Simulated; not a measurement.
# Band structure of Bi₂Te₂Se

A single layer of Bi₂Te₂Se with a hexagonal cell, 7.3 Å from its lowest to its highest nuclei, a = 4.271 Å in the plane. The bands below were calculated with the PBE functional and spin–orbit coupling (a plane-wave cutoff of 420 eV and 6 × 6 × 1 k-points). Dots are the computed points. Zero is the top of the valence band.

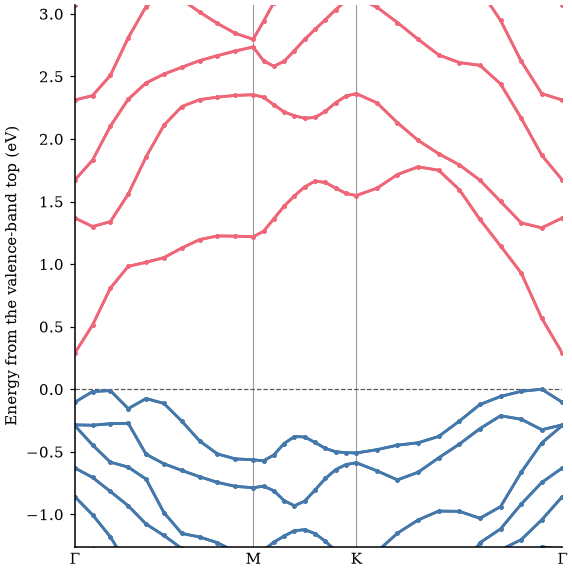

On the lines shown, the highest filled state is between Γ and K (about 10 % of the way from Γ), the lowest empty one at Γ. That makes an indirect gap of 0.29 eV. Vertical transitions start at 0.39 eV, at Γ. Another maximum, between Γ and M (about 20 % of the way from Γ), lies only 11 meV lower. Gaps from PBE tend to fall short of measured ones, often by a third or more.

Run time: 48 s on 4 threads of Intel Xeon 6975P-C (Granite Rapids), shared host (SCF and bands, PBE, spin-orbit, Bi2Te2Se, 5 atoms, k-mesh 6×6×1, cutoff 420 eV).
